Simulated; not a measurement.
# CeSb (Fm-3m): electron–phonon coupling and resistivity, part 2 of 3

Each step names its level of theory.

So far. Step 2 (Relaxation): The largest force is now zero by symmetry and the largest stress component 6.2e-4 GPa, small enough for phonons. Step 3 (Lattice stability: q 2×2×2, k 4×4×4): Among the solved wavevectors the lowest mode, translations apart, is 55.9 cm⁻¹, so these are real on this k mesh. The relaxed cell has a = 6.406 Å (conventional setting).

## 4. Electron–phonon run: q 2×2×2, k 4×4×4, scattering 8×8×8

Level of this step: DFT PBEsol, scalar-relativistic, plane waves, PAW, the trivalent lanthanide norm-conserving with 4f in the core.

A first run on coarse meshes.

input.yaml reads:

```yaml
crystal:
  lattice:
    - [0.0, 3.2028476298, 3.2028476298]
    - [3.2028476298, 0.0, 3.2028476298]
    - [3.2028476298, 3.2028476298, 0.0]
  atoms:
    - { symbol: Ce, position: [0.0, 0.0, 0.0] }
    - { symbol: Sb, position: [0.5, 0.5, 0.5] }
kpoints:
  mp_grid: { grid: [4, 4, 4] }
hamiltonian:
  xc: pbesol
  pseudopotentials:
    kind: paw
    paw: { Ce: "pseudopotentials/pbe/nc/lanthanide_3plus/Ce.nc.paw" }
scf:
  occupations: { method: methfessel_paxton, width: 0.2 }
output:
  eigenvalues: true
phonons:
  method: dfpt
  qmesh: [2, 2, 2]
  temperatures: { t_max: 1000, t_step: 50 }
  qpath:
    path:
      - [[0.0, 0.0, 0.0], [0.5, 0.0, 0.5], [0.625, 0.25, 0.625]]
      - [[0.375, 0.375, 0.75], [0.0, 0.0, 0.0], [0.5, 0.5, 0.5], [0.5, 0.25, 0.75], [0.5, 0.0, 0.5]]
    npoints: 10
  electrical_resistivity:
    mesh: [8, 8, 8]
    temperatures: [20.0, 50.0, 77.0, 100.0, 150.0, 200.0, 300.0, 400.0, 600.0, 800.0]
  superconductivity: { mesh: [8, 8, 8], eliashberg_equations: false }
  electron_occupations: "off"
```

Command:

```bash
$ dft run input.yaml --threads 4 --pin off --max-ram 10240MiB --backend cpu --events-out ev --progress --plain --runs-dir out
```

Numbers of over 12 decimals in the logs are rounded to 6 here.

What it wrote:

```text
[...]
Crystal: 2 atoms, lattice volume = 65.711 Å³
Basis set: ecut = 653.07327 eV, 2445 PW (Γ), exchange–correlation on 80×80×80 points (8 copies of the dense FFT grid, shifted against one another)
Bands: 17, of which v1, the nominal top of the filled ones, is band 13 counted from 1 (12 counted from 0)
Symmetry: 48 space group operations
k-points: 8 of 64
[...]
SCF iter   1: F=—  HF=-7381.398662 eV  |F-HF|=—  |Δ(HF+E_count)|=         —  Δρ=3.13e-2  dr2=1.14e0  ethr=3.10e-3  ⟨swp⟩=5.4  Hψ=683  notcnv=0
[...]
SCF iter  11: F=-7381.028031 eV  HF=-7381.028031 eV  |F-HF|=1.82e-12  |Δ(HF+E_count)|=  5.46e-12  S|Δr|=    0.00e0  Δρ=4.92e-9  dr2=2.79e-14  ethr=1.00e-12  ⟨swp⟩=5.8  Hψ=598  notcnv=0
SCF 1 converged in 11 iterations: F = -7381.028031 eV  dr2 = 2.79e-14
[...]
SCF iter   7: F=-7381.028031 eV  HF=-7381.028031 eV  |F-HF|=1.18e-11  |Δ(HF+E_count)|=  2.73e-12  S|Δr|=    0.00e0  Δρ=1.25e-7  dr2=8.24e-12  ethr=1.00e-12  ⟨swp⟩=2.1  Hψ=246  notcnv=0
SCF 2 converged in 7 iterations: F = -7381.028031 eV  dr2 = 8.24e-12
[...]
SCF iter   1: F=—  HF=-7381.398662 eV  |F-HF|=—  |Δ(HF+E_count)|=         —  Δρ=3.13e-2  dr2=1.14e0  ethr=3.10e-3  ⟨swp⟩=5.4  Hψ=683  notcnv=0
[...]
SCF iter  11: F=-7381.028031 eV  HF=-7381.028031 eV  |F-HF|=1.82e-12  |Δ(HF+E_count)|=  5.46e-12  S|Δr|=    0.00e0  Δρ=4.92e-9  dr2=2.65e-14  ethr=1.00e-12  ⟨swp⟩=3.0  Hψ=368  notcnv=0
SCF 3 converged in 11 iterations: F = -7381.028031 eV  dr2 = 2.65e-14
[...]
SCF converged after 11 iterations
[...]
Free energy (F): -7381.028031 eV
[...]
Internal energy: -7381.030825 eV  (E = F + TS)
E sigma→0 (E₀):  -7381.028729 eV
Entropy (-TS):   0.002794 eV (1.397 meV/atom)
Fermi energy:    9.960840 eV
[...]
--- Band table (eV; the first three rows and the last of 8) ---
  k-point 0: bands = [... 9 lower, 0.7678, 10.7923, 10.7923, 10.7923, 11.0255, 11.0255, 11.0255, 11.7376]
  k-point 1: bands = [... 9 lower, 1.3921, 8.0423, 8.9311, 8.9311, 11.8529, 11.8529, 11.8682, 14.6184]
  k-point 2: bands = [... 9 lower, 2.1854, 6.4542, 8.1603, 8.1603, 13.0583, 13.0583, 13.5351, 13.6450]
  k-point 7: bands = [... 9 lower, 1.7307, 8.0836, 8.3581, 8.3581, 12.4092, 12.4092, 13.5168, 13.8702]
[...]
ASR residual: 2.702e-6 → 0.000e0 eV/Å²; symmetrization residual: 2.485e-7 eV/Å²
  ASR residual per site (eV/Å²): 2.70e-6 2.02e-6
  Γ frequencies (cm⁻¹): 0.00 0.00 0.00 93.40 93.40 93.40
--- Phonons (arbitrary-q DFPT): 3 irreducible q on the 2×2×2 mesh ---
[...]
interpolated dispersion: 62 rows × 6 modes
[...]
--- Electrical resistivity: potentials and phonons of a 2×2×2 supercell ---
  scattering by harmonic phonons alone, with no dipole-dipole term; scattering by other electrons, impurities, surfaces and spin disorder is left out, and so is spin–orbit coupling
  the resistivity is that of a variational response, whose dependence on the energy is improved iteratively
  at the Fermi level of each mesh (of a tensor a third of its trace):
           mesh   spin    states/(eV spin)  plasma energy (eV)         λ      λ_tr    ħω_log (meV)
          8×8×8                     0.1642              2.0723    0.1706    0.1788          12.366
          4×4×4                     0.3423              1.6903    0.2921    0.3250          12.433
  resistivity on the deck's mesh, µΩ·cm:
     T (K)       trace/3  mesh converged            xx            yy            zz    lowest order   relaxation time
     20.00     7.5945e-2              no     7.5945e-2     7.5945e-2     7.5945e-2       1.6443e-1         7.7900e-2
     50.00      3.5817e0              no      3.5817e0      3.5817e0      3.5818e0        4.3210e0          3.4453e0
     77.00      9.0365e0              no      9.0365e0      9.0365e0      9.0365e0        9.5985e0          8.6176e0
    100.00      1.3570e1              no      1.3570e1      1.3570e1      1.3570e1        1.3989e1          1.2926e1
    150.00      2.2723e1              no      2.2723e1      2.2723e1      2.2723e1        2.3062e1          2.1647e1
    200.00      3.1328e1              no      3.1328e1      3.1328e1      3.1328e1        3.1733e1          2.9853e1
    300.00      4.7671e1              no      4.7671e1      4.7671e1      4.7672e1        4.8405e1          4.5437e1
    400.00      6.3269e1              no      6.3269e1      6.3269e1      6.3269e1        6.4563e1          6.0280e1
    600.00      9.3221e1              no      9.3221e1      9.3221e1      9.3221e1        9.6570e1          8.8666e1
    800.00      1.2318e2              no      1.2318e2      1.2318e2      1.2318e2        1.2958e2          1.1681e2
  mean free path at 20 K (of a tensor a third of its trace): 12835 nm by what each carries, 9451 by the Fermi surface alone
  Hall coefficient in a weak field at 20 K (a third of the trace): 6.124e-10 m³/C (how far it moves between the two finest meshes is not known); by each state's relaxation time: 4.254e-10 m³/C; by a constant relaxation time: -2.619e-10 m³/C
[...]
the resistivity times a path that all electrons share, by the Fermi surface of the deck's mesh alone (a third of the trace): 7.178e-15 Ω·m²
  not converged in the mesh (λ; λ_tr; the resistivity at 20 K by 116.72 %; the resistivity at 50 K by 158.16 %; the resistivity at 77 K by 159.78 %; the resistivity at 100 K by 149.94 %; the resistivity at 150 K by 124.10 %; the resistivity at 200 K by 100.23 %; the resistivity at 300 K by 68.51 %; the resistivity at 400 K by 52.15 %; the resistivity at 600 K by 38.50 %; the resistivity at 800 K by 31.51 %): between  [...]
  vibrations of 8 cells: unjudged by the run; compare a larger repeat
  the changes of the potential over all sites missed a rigid shift's by 0.00 % (the site terms' by 0.01 %)
  between the force constants' wavevectors the phonons are obtained by Fourier interpolation alone: phonons.electron_occupations is off
--- Superconductivity: potentials and phonons of a 2×2×2 supercell ---
  pairing by harmonic phonons, in the closed forms alone; spin fluctuations are left out, and so is spin–orbit coupling
           mesh         λ    ħω_log (meV)  μ* declared at (meV)
          8×8×8    0.1706          12.366               12.638
          4×4×4    0.2921          12.433               12.790
  λ by the species' shares of the modes' patterns: Ce 0.0717, Sb 0.0989
  transition temperature on the deck's mesh (K), isotropic and anisotropic, restricted to the Fermi surface (FSR) and over the full bandwidth (FBW), and the last with the density of states resolved in a narrower window:
        μ*   McMillan   Allen–Dynes      iso. FSR      iso. FBW    aniso. FSR    aniso. FBW  narrow window
      0.08      0.000         0.000             -             -             -             -              -
      0.10      0.000         0.000             -             -             -             -              -
      0.12      0.000         0.000             -             -             -             -              -
      0.13      0.000         0.000             -             -             -             -              -
      0.14      0.000         0.000             -             -             -             -              -
      0.16          -             -             -             -             -             -              -
      0.20          -             -             -             -             -             -              -
  not judged without the Eliashberg equations: between neighbouring meshes, the two finest first, λ moves by 71.25 %
  vibrations of 8 cells: unjudged by the run; compare a larger repeat
[...]
```

Elapsed: 22 s, on 4 threads of Arm Neoverse V2, shared host; peak memory 0.92 GiB; 78 s of CPU time.

Numbers from this step:

- resistivity at 300 K: 47.67 μΩ cm
- coupling constant λ: 0.1706
- density of states at the Fermi level: 0.1642 states/eV a spin and cell
- log mean phonon energy ħω_log: 12.37 meV
- transport coupling constant λ_tr: 0.1788, 0.1788, 0.1788 (xx, yy, zz)
- Drude plasma energy: 2.072, 2.072, 2.072 eV (xx, yy, zz)
- resistivity times mean free path: 71.78, 71.78, 71.78 × 10⁻¹⁶ Ω m² (xx, yy, zz)
- second-moment phonon energy ħω₂: 12.64 meV
- coupling λ by branch: 0.00709, 0.00785, 0.0191, 0.0543, 0.0475, 0.0348 (branches by rank of frequency)

The Eliashberg function α²F has structure finer than the step of the table below, so its rows give means over 1 meV, whole bins alone (the curve runs from 0.068 to 17.4 meV). Peaks (meV: height): α²F 11.9: 0.270, 12.9: 0.474; α²F tr 11.9: 0.300, 13.0: 0.466.

The Eliashberg function α²F by phonon energy; means over each step:

```csv
phonon energy (meV),α²F,α²F tr
2,0,0
3,7.8e-5,5.0e-5
4,2.5e-4,1.6e-4
5,8.5e-4,5.2e-4
6,0.00148,1.0e-3
7,0.00334,0.00345
8,0.0199,0.0222
9,0.0293,0.0322
10,0.0304,0.0331
11,0.0336,0.0332
12,0.166,0.168
13,0.446,0.443
14,0.244,0.277
15,0.0747,0.0887
16,0.0188,0.0222
```

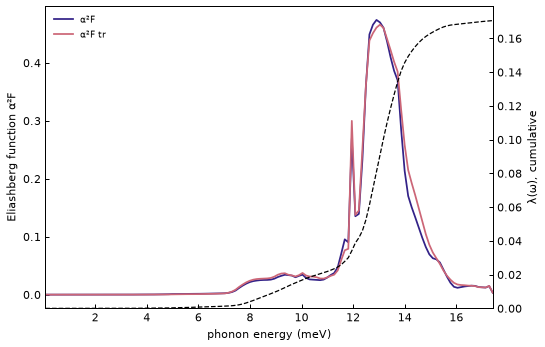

Eliashberg function α²F, plotted against phonon energy. The dashed line is the running λ.

By its own test the run is not converged in the mesh. λ = 0.171 and 47.7 μΩ cm at 300 K. The run's own test puts 69 % between its two finest meshes on the component of the resistivity at 300 K that moves most, so it is not converged. By the run's own test λ moves by 71 % between its two finest scattering meshes.

## 5. Resistivity: q 2×2×2, k 6×6×6, scattering 8×8×8

The next rung changes the k mesh of the density and its response; the phonon self-energy between the q points, now taken in.

Changes to input.yaml since step 4:

```diff
@@ -9,3 +9,3 @@
 kpoints:
-  mp_grid: { grid: [4, 4, 4] }
+  mp_grid: { grid: [6, 6, 6] }
 hamiltonian:
@@ -31,3 +31,2 @@
     temperatures: [20.0, 50.0, 77.0, 100.0, 150.0, 200.0, 300.0, 400.0, 600.0, 800.0]
-  superconductivity: { mesh: [8, 8, 8], eliashberg_equations: false }
-  electron_occupations: "off"
+  superconductivity: { mesh: [8, 8, 8] }
```

What it wrote:

```text
[...]
Crystal: 2 atoms, lattice volume = 65.711 Å³
Basis set: ecut = 653.07327 eV, 2445 PW (Γ), exchange–correlation on 80×80×80 points (8 copies of the dense FFT grid, shifted against one another)
Bands: 17, of which v1, the nominal top of the filled ones, is band 13 counted from 1 (12 counted from 0)
Symmetry: 48 space group operations
k-points: 16 of 216
[...]
not converged in the mesh (λ): between neighbouring meshes, the two finest first, λ moves by 64.73 % and the anisotropic transition temperature over the full bandwidth at μ* = 0.13 by nothing (neither mesh has one); converged means that the two finest part by at most 2.00 % and 5.00 %
  vibrations of 8 cells: unjudged by the run; compare a larger repeat
[...]
[key lines of the parts left out:]
SCF converged after 9 iterations
Free energy (F): -7381.078423 eV
Fermi energy:    9.929397 eV
```

Run time: 48 s. Hardware: 4 threads; peak memory 1.3 GiB; 3 min of CPU time.

This step gave:

```
zero point energy                                 : 0.03988 eV/cell
highest frequency, solved or plainly interpolated : 144.5 cm⁻¹
Debye temperature (second moment)                 : 206 K
resistivity at 300 K                              : 31.94 μΩ cm
coupling constant λ                               : 0.1165
density of states at the Fermi level              : 0.1615 states/eV a spin and cell
log mean phonon energy ħω_log                     : 14.02 meV
transport coupling constant λ_tr                  : 0.1209, 0.1209, 0.1209 (xx, yy, zz)
Drude plasma energy                               : 2.06, 2.06, 2.06 eV (xx, yy, zz)
resistivity times mean free path                  : 72.84, 72.84, 72.84 × 10⁻¹⁶ Ω m² (xx, yy, zz)
second-moment phonon energy ħω₂                   : 15.39 meV
coupling λ by branch                              : 0.00823, 0.0119, 0.0115, 0.0244, 0.0266, 0.0338 (branches by rank of frequency)
```

Some states were left unconverged by the eigensolver. By its own test the run is not converged in the mesh. λ = 0.117 and 31.9 μΩ cm at 300 K, against 0.171 and 47.7 in the run with q 2×2×2, k 4×4×4, scattering 8×8×8 (-31.7 % and -33.0 %). The run's own test puts 97 % between its two finest meshes on the component of the resistivity at 300 K that moves most, more than that change; on the next coarser mesh the mean ρ changes by -21.6 % between the two runs, against -33.0 % on the finest. By the run's own test λ moves by 65 % between its two finest scattering meshes.

## 6. Matrix elements on the k mesh: phonons at a Fermi–Dirac width of 0.1 eV, norm-conserving files

The exported deformation potentials allow the same Gaussian double-delta sums that other programs print.

This step: DFT PBEsol, scalar-relativistic, plane waves, norm-conserving pseudopotentials, 4f of the trivalent lanthanide in the core.

input.yaml, the sections that differ from step 5:

```yaml
kpoints:
  mp_grid: { grid: [8, 8, 8] }
hamiltonian:
  xc: pbesol
  pseudopotentials:
    kind: nc
    paw: { Ce: "pseudopotentials/pbe/nc/lanthanide_3plus/Ce.nc.paw" }
scf:
  occupations: { method: fermi_dirac, width: 0.1 }
  n_extra_bands: 14
phonons:
  method: dfpt
  qmesh: [2, 2, 2]
  temperatures: { t_max: 1000, t_step: 50 }
  qpath:
    path:
      - [[0.0, 0.0, 0.0], [0.5, 0.0, 0.5], [0.625, 0.25, 0.625]]
      - [[0.375, 0.375, 0.75], [0.0, 0.0, 0.0], [0.5, 0.5, 0.5], [0.5, 0.25, 0.75], [0.5, 0.0, 0.5]]
    npoints: 10
  electron_phonon_deformation_potentials: { window_half_width: 2.5 }
# crystal, output: as in step 5
```

What it wrote:

```text
[...]
Crystal: 2 atoms, lattice volume = 65.711 Å³
Basis set: ecut = 1088.45545 eV, 5329 PW (Γ), exchange–correlation on 100×100×100 points (8 copies of the dense FFT grid, shifted against one another)
Bands: 27, of which v1, the nominal top of the filled ones, is band 13 counted from 1 (12 counted from 0)
Symmetry: 48 space group operations
k-points: 29 of 512
[...]
SCF iter   1: F=—  HF=-3443.245539 eV  |F-HF|=—  |Δ(HF+E_count)|=         —  Δρ=3.51e-2  dr2=1.28e0  ethr=3.10e-3  ⟨swp⟩=5.4  Hψ=4029  notcnv=0  defer=72
[...]
SCF iter   9: F=-3442.771332 eV  HF=-3442.771332 eV  |F-HF|=2.27e-12  |Δ(HF+E_count)|=  5.28e-11  Δρ=1.13e-7  dr2=5.46e-12  ethr=1.00e-12  ⟨swp⟩=12.3  Hψ=5685  notcnv=0
SCF 1 converged in 9 iterations: F = -3442.771332 eV  dr2 = 5.46e-12
[...]
SCF iter   2: F=-3442.771332 eV  HF=-3442.771332 eV  |F-HF|=4.55e-13  |Δ(HF+E_count)|=   1.43e-7  Δρ=9.15e-8  dr2=3.42e-12  ethr=1.00e-12  ⟨swp⟩=8.1  Hψ=3834  notcnv=0
SCF 2 converged in 2 iterations: F = -3442.771332 eV  dr2 = 3.42e-12
[...]
SCF converged after 9 iterations
Free energy (F): -3442.771332 eV
[...]
Internal energy: -3442.759124 eV  (E = F + TS)
E sigma→0 (E₀):  -3442.765228 eV
Entropy (-TS):   -0.012208 eV (-6.104 meV/atom)
Fermi energy:    10.271199 eV
[...]
--- Band table (eV; the first three rows and the last of 29) ---
  k-point 0: bands = [... 9 lower, 0.9443, 10.9731, 10.9731, 10.9731, 11.2377, 11.2377, 11.2377, 11.9489, ... 10 higher]
  k-point 1: bands = [... 9 lower, 1.1165, 9.7090, 10.0443, 10.0443, 11.5089, 11.5089, 11.7364, 13.0873, ... 10 higher]
  k-point 2: bands = [... 9 lower, 1.5667, 8.2348, 9.1250, 9.1250, 12.0659, 12.0659, 12.0725, 14.8169, ... 10 higher]
  k-point 28: bands = [... 9 lower, 1.9018, 8.2763, 8.5537, 8.5537, 12.6143, 12.6143, 13.7270, 14.0902, ... 10 higher]
[...]
ASR residual: 1.699e-4 → 0.000e0 eV/Å²; symmetrization residual: 4.673e-11 eV/Å²
  ASR residual per site (eV/Å²): 8.57e-5 1.70e-4
  Γ frequencies (cm⁻¹): 0.00 0.00 0.00 139.67 139.67 139.67
--- Phonons (arbitrary-q DFPT): 3 irreducible q on the 2×2×2 mesh ---
[...]
interpolated dispersion: 62 rows × 6 modes
[...]
Electron–phonon deformation potentials of 3 wavevectors written to <dir>
```

Elapsed: 58 s, on 4 threads; peak memory 3.6 GiB; 3.6 min of CPU time.

This run has no spin polarisation, although Ce can carry a moment.

Numbers from this step:

* zero point energy: 0.04024 eV/cell
* highest frequency, solved or plainly interpolated: 145.3 cm⁻¹
* Debye temperature (second moment): 208 K

Allen's double-delta sum on the run's k mesh, delta = exp(-(x/sigma)^2)/(sigma sqrt(pi)); at the zone centre the sum is no linewidth. Double-delta sums:

```csv
q1,q2,q3,star,mode,omega (meV),"lambda_q, sigma 0.05 eV","lambda_q, sigma 0.1 eV","lambda_q, sigma 0.2 eV","lambda_q, sigma 0.3 eV","lambda_q, sigma 0.4 eV",half width at sigma 0.2 (meV),<D²> at sigma 0.2 ((eV/Å)²),nesting at sigma 0.2 (1/eV²)
0,0,0,1,1,-2.17e-7,-,-,-,-,-,1.82e-5,6.69e-4,0.5421
0,0,0,1,2,-2.17e-7,-,-,-,-,-,1.82e-5,6.69e-4,0.5421
0,0,0,1,3,-1.53e-7,-,-,-,-,-,1.82e-5,6.69e-4,0.5421
0,0,0,1,4,17.32,4.48e-19,1.29e-4,0.08646,0.1498,0.1734,0.01285,0.4728,0.5421
0,0,0,1,5,17.32,4.48e-19,1.29e-4,0.08646,0.1498,0.1734,0.01285,0.4728,0.5421
0,0,0,1,6,17.32,4.48e-19,1.29e-4,0.08646,0.1498,0.1734,0.01285,0.4728,0.5421
0,0,-0.5,4,1,12.31,1.39e-300,1.79e-75,1.45e-20,7.29e-11,1.87e-7,1.09e-21,2.17e-8,7.68e-20
0,0,-0.5,4,2,12.31,1.39e-300,1.79e-75,1.45e-20,7.29e-11,1.87e-7,1.09e-21,2.17e-8,7.68e-20
0,0,-0.5,4,3,14.24,1.37e-300,1.77e-75,1.44e-20,7.91e-11,2.44e-7,1.45e-21,2.88e-8,7.68e-20
0,0,-0.5,4,4,14.24,1.37e-300,1.77e-75,1.44e-20,7.91e-11,2.44e-7,1.45e-21,2.88e-8,7.68e-20
0,0,-0.5,4,5,16.18,3.73e-302,4.79e-77,3.87e-22,3.99e-12,7.76e-8,5.03e-23,1.00e-9,7.68e-20
0,0,-0.5,4,6,17.5,3.96e-301,5.09e-76,4.10e-21,2.25e-11,1.38e-7,6.23e-22,1.24e-8,7.68e-20
0,-0.5,-0.5,3,1,7.652,2.10e-20,3.76e-6,0.009439,0.03032,0.04509,2.74e-4,0.06041,0.09044
0,-0.5,-0.5,3,2,7.652,2.10e-20,3.76e-6,0.009439,0.03032,0.04509,2.74e-4,0.06041,0.09044
0,-0.5,-0.5,3,3,9.279,0.1677,0.1169,0.1282,0.1405,0.1219,0.005473,1.207,0.09044
0,-0.5,-0.5,3,4,16.81,2.89e-19,8.87e-5,0.08173,0.1623,0.1748,0.01145,2.525,0.09044
0,-0.5,-0.5,3,5,16.81,2.89e-19,8.87e-5,0.08173,0.1623,0.1748,0.01145,2.525,0.09044
0,-0.5,-0.5,3,6,17.89,0.1097,0.07632,0.0382,0.02529,0.01827,0.006063,1.337,0.09044
```

Mean over the q mesh without its centre; few wavevectors enter, so none of the widths can be taken as converged. Coupling constant λ, lambda against Gaussian width:

```csv
Gaussian width (eV),"coupling constant λ, lambda"
0.050,0.119
0.100,0.0829
0.200,0.149
0.300,0.236
0.400,0.249
```

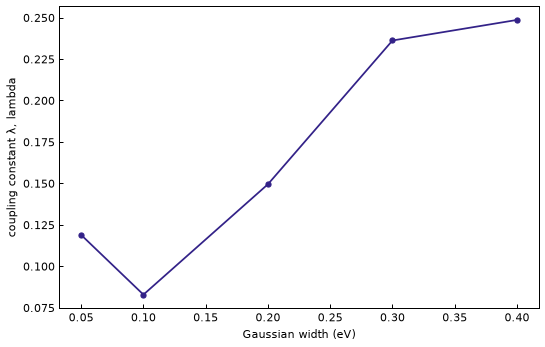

Coupling constant λ, lambda, plotted against Gaussian width.

Among the solved wavevectors the lowest mode, translations apart, is 61.7 cm⁻¹, so these are real on this k mesh.

[end of part 2 of 3]

[Logs are printed without paths, hosts, clocks, repeated set-up lines and the standing remarks that a program may print on its own settings, such as how far it seeks lower states.]

[Hosts, paths, dates, database ids (printed as entryN), source tags and the programs' standing remarks are cut or masked in the printed files.]
